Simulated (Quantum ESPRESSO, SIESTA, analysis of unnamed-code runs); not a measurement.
# Levels of V_Cl in RbCl (Fm-3m), rung by rung (SIESTA)

We place the charge-transition levels of V_Cl in RbCl (Fm-3m) with atom-centred orbitals, then repeat the energies at other levels of method to see what holds. Model: a cell of 72 host atoms with 1 Cl taken out.

Program: SIESTA 5.4.2. Level of theory: SIESTA numerical-orbital DFT, PBEsol, DZP basis, PseudoDojo 0.4.1 potentials converted to PSML; charged supercells in a uniform background, point-charge correction with alignment at far sites. Results are calculated unless marked as measured.

## Step 1: Set-up

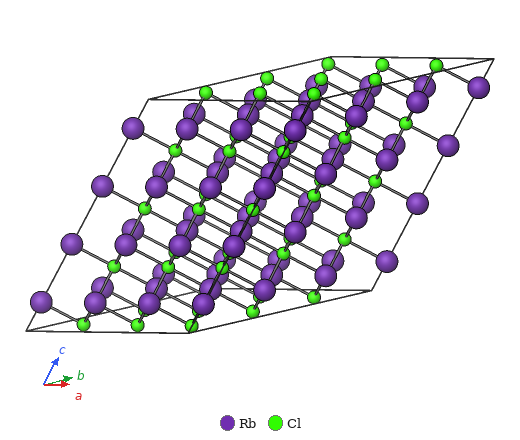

The starting structure, seen from a free direction (rubidium purple, chlorine green). Some periodic images of atoms are drawn too.

The cell holds 71 atoms: 36 Rb and 35 Cl. Its edges and angles: a = 14.083 Å, b = 14.083 Å, c = 18.778 Å, α = 60.0°, β = 60.0°, γ = 60.0°. It derives from RbCl (space group Fm-3m). Nearest the centre at fractional (0.500, 0.500, 0.625): Rb38 at 3.32 Å, Rb44 at 3.32 Å, Rb60 at 3.32 Å, Rb68 at 3.32 Å, Rb62 at 3.32 Å, Rb46 at 3.32 Å, Cl16 at 4.69 Å, Cl22 at 4.69 Å.

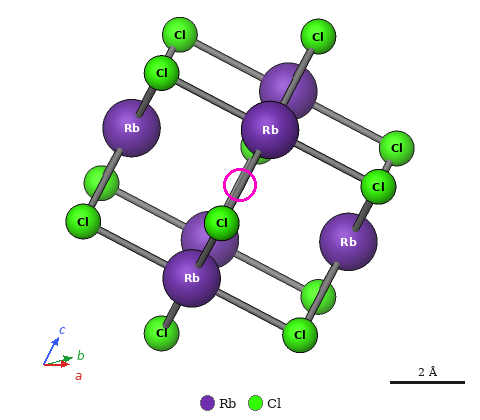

The atoms within 5 Å of the centre. A ring marks the centre wherever it is empty.

Coordinates:

```xyz
71
Lattice="0.0004 9.9585 9.9585 9.9585 0.0004 9.9585 13.2780 13.2780 0.0005" Properties=species:S:1:pos:R:3 pbc="T T T"
Rb    0.0000    0.0000    0.0000
Cl    3.3196    3.3196    3.3196
Rb    3.3195    3.3195    0.0001
Cl    6.6390    6.6390    3.3197
Rb    6.6390    6.6390    0.0003
Cl    9.9585    9.9585    3.3198
Rb    9.9585    9.9585    0.0004
Cl   13.2780   13.2780    3.3200
Rb    3.3195    0.0001    3.3195
Cl    6.6390    3.3197    6.6390
Rb    6.6390    3.3196    3.3196
Cl    9.9585    6.6392    6.6392
Rb    9.9585    6.6391    3.3198
Cl   13.2780    9.9587    6.6393
Rb   13.2780    9.9586    3.3199
Cl   16.5975   13.2782    6.6394
Rb    6.6390    0.0003    6.6390
Cl    9.9585    3.3198    9.9585
Rb    9.9585    3.3198    6.6391
Cl   13.2780    6.6393    9.9587
Rb   13.2780    6.6392    6.6392
Cl   16.5975    9.9588    9.9588
Rb   16.5974    9.9587    6.6394
Cl   19.9170   13.2783    9.9589
Rb    0.0001    3.3195    3.3195
Cl    3.3197    6.6390    6.6390
Rb    3.3196    6.6390    3.3196
Cl    6.6392    9.9585    6.6392
Rb    6.6391    9.9585    3.3198
Cl    9.9587   13.2780    6.6393
Rb    9.9586   13.2780    3.3199
Cl   13.2782   16.5975    6.6394
Rb    3.3196    3.3196    6.6390
Cl    6.6392    6.6392    9.9585
Rb    6.6391    6.6391    6.6391
Cl    9.9587    9.9587    9.9587
Rb    9.9586    9.9586    6.6392
Rb   13.2781   13.2781    6.6394
Cl   16.5976   16.5976    9.9589
Rb    6.6391    3.3198    9.9585
Cl    9.9587    6.6393   13.2780
Rb    9.9586    6.6392    9.9586
Cl   13.2782    9.9588   13.2782
Rb   13.2781    9.9587    9.9587
Cl   16.5976   13.2783   13.2783
Rb   16.5976   13.2782    9.9589
Cl   19.9171   16.5978   13.2784
Rb    0.0003    6.6390    6.6390
Cl    3.3198    9.9585    9.9585
Rb    3.3198    9.9585    6.6391
Cl    6.6393   13.2780    9.9587
Rb    6.6392   13.2780    6.6392
Cl    9.9588   16.5975    9.9588
Rb    9.9587   16.5974    6.6394
Cl   13.2783   19.9170    9.9589
Rb    3.3198    6.6391    9.9585
Cl    6.6393    9.9587   13.2780
Rb    6.6392    9.9586    9.9586
Cl    9.9588   13.2782   13.2782
Rb    9.9587   13.2781    9.9587
Cl   13.2783   16.5976   13.2783
Rb   13.2782   16.5976    9.9589
Cl   16.5978   19.9171   13.2784
Rb    6.6392    6.6392   13.2780
Cl    9.9588    9.9588   16.5975
Rb    9.9587    9.9587   13.2781
Cl   13.2783   13.2783   16.5976
Rb   13.2782   13.2782   13.2782
Cl   16.5978   16.5978   16.5978
Rb   16.5977   16.5977   13.2784
Cl   19.9173   19.9173   16.5979
```

The host's dielectric constants go in as inputs: 2.39 for the electrons alone, 5.39 with the ions, from a response run on this crystal (DFPT, PBEsol, Quantum ESPRESSO) at that run's own cell.

The cell's shortest repeat is 14.1 Å.

The primitive cell was relaxed at this level beforehand, to 73.15 Å³.

The defect-free supercell was relaxed beforehand, from displaced atoms: they ended at most 0.01 Å from the sites they started about, so the symmetric structure holds.

## Step 2: Band edges

Levels are counted from the valence top, which comes from the unit cell, dense mesh; the energy of the host comes from the defect-free supercell at the defects' own k-points, so that the host's part of the sampling error cancels.

host.fdf

```
SystemName                      RbCl
SystemLabel                     host
NumberOfSpecies                 2
NumberOfAtoms                   2
%block ChemicalSpeciesLabel
  1   37 Rb
  2   17 Cl
%endblock ChemicalSpeciesLabel
LatticeConstant                 1.0 Ang
%block LatticeVectors
     0.000133000     3.319488000     3.319488000
     3.319488000     0.000133000     3.319488000
     3.319488000     3.319488000     0.000133000
%endblock LatticeVectors
AtomicCoordinatesFormat         Fractional
%block AtomicCoordinatesAndAtomicSpecies
     0.000000000     0.000000000     0.000000000  1
     0.499999925     0.499999925     0.499999925  2
%endblock AtomicCoordinatesAndAtomicSpecies
%block kgrid.MonkhorstPack
    8   0   0  0.00
    0   8   0  0.00
    0   0   8  0.00
%endblock kgrid.MonkhorstPack
XC.Functional                   GGA
XC.Authors                      PBEsol
PAO.BasisSize                   DZP
PAO.EnergyShift                 0.005 Ry
Mesh.Cutoff                     300 Ry
OccupationFunction              FD
ElectronicTemperature           0.01 eV
MaxSCFIterations                150
SCF.MustConverge                true
SCF.Mixer.Method                Pulay
SCF.Mixer.Weight                0.2
SCF.Mixer.History               10
SCF.DM.Tolerance                1.0e-4
SCF.H.Tolerance                 1.0e-3 eV
WriteForces                     true
Charge.Mulliken                 end
```

Launch:

```console
OMP_NUM_THREADS=1 siesta host.fdf > host.out
```

Log:

```text
Version         : 5.4.2

                           ***********************
                           *  WELCOME TO SIESTA  *
                           ***********************

[...]
reinit: Reading from file host.fdf

reinit: -----------------------------------------------------------------------
reinit: System Name: RbCl
reinit: -----------------------------------------------------------------------
reinit: System Label: host
reinit: -----------------------------------------------------------------------

initatom: Reading input for the pseudopotentials and atomic orbitals ----------
Species number:   1 Atomic number:   37 Label: Rb
Species number:   2 Atomic number:   17 Label: Cl

[... pseudopotential checks and orbital generation ...]

prinput: Basis input

PAO.BasisType split

%block ChemicalSpeciesLabel
    1   37 Rb                      # Species index, atomic number, species label
    2   17 Cl                      # Species index, atomic number, species label
%endblock ChemicalSpeciesLabel

%block PAO.Basis                 # Define Basis set
# WARNING: This information might be incomplete!
[...]
(Free)E + p*V (eV/cell)    -1184.1619
Target enthalpy (eV/cell)    -1184.1609
[...]
siesta: Final energy (eV):
siesta:  Band Struct. =    -247.771894
siesta:       Kinetic =     349.550077
siesta:       Hartree =     218.092068
siesta:         Exch. =    -286.704013
siesta:         Corr. =     -25.643246
siesta:   Exch.-corr. =    -312.347259
siesta:  Ion-electron =    -783.321852
siesta:       Ion-ion =    -656.133980
siesta:         Total =   -1184.160946
siesta:         Fermi =      -5.366519
[...]
siesta: Stress tensor (static) (eV/Ang**3):
siesta:     0.000014   -0.000004   -0.000004
siesta:    -0.000004    0.000014   -0.000004
siesta:    -0.000004   -0.000004    0.000014
[...]
siesta: Cell volume =         73.150484 Ang**3
[...]
siesta: Pressure (static):
siesta:                Solid            Molecule  Units
siesta:          -0.00000015         -0.00000015  Ry/Bohr**3
siesta:          -0.00001370         -0.00001373  eV/Ang**3
siesta:          -0.02194475         -0.02199846  kBar
[...]
mulliken: Qtot =       16.000

Mulliken Atomic Populations:
Atom #   charge [q] valence [e]  Species
     1     0.429610    8.570390  Rb
     2    -0.429610    7.429610  Cl
 Total    -0.000000

Job completed
```

It took 11 s on 1 MPI rank of Arm Neoverse V1, shared host; peak memory 0.2 GiB.

The gap at this level is 4.64 eV.

Test of the sampling: at one point at (¼, ¼, ¼) the host's energy lies under 1 meV an atom below its value on the primitive cell's dense mesh, close enough for the relaxations.

(Continued in part 2 of 5.)

[Logs are printed without paths, hosts, clocks, repeated set-up lines and the standing remarks that a program may print on its own settings, such as how far it seeks lower states.]

[Hosts, paths, dates, database ids (printed as entryN), source tags and the programs' standing remarks are cut or masked in the printed files.]

[For some hosts the program warned that the k-mesh of the response run may be too coarse for force constants and the static dielectric constant; such warnings are not shown here.]

[Charge tables in the logs are Mulliken or Hirshfeld populations, whose sizes and signs can differ; where basis functions stand at a vacancy, SIESTA counts their charge against the missing atom's valence.]

[In relaxation paths of CP2K, step 0 can be the structure after the first move, since the trajectory file begins there, and the last row can be the final structure solved once more.]

[This study's Quantum ESPRESSO runs used version 7.5.]
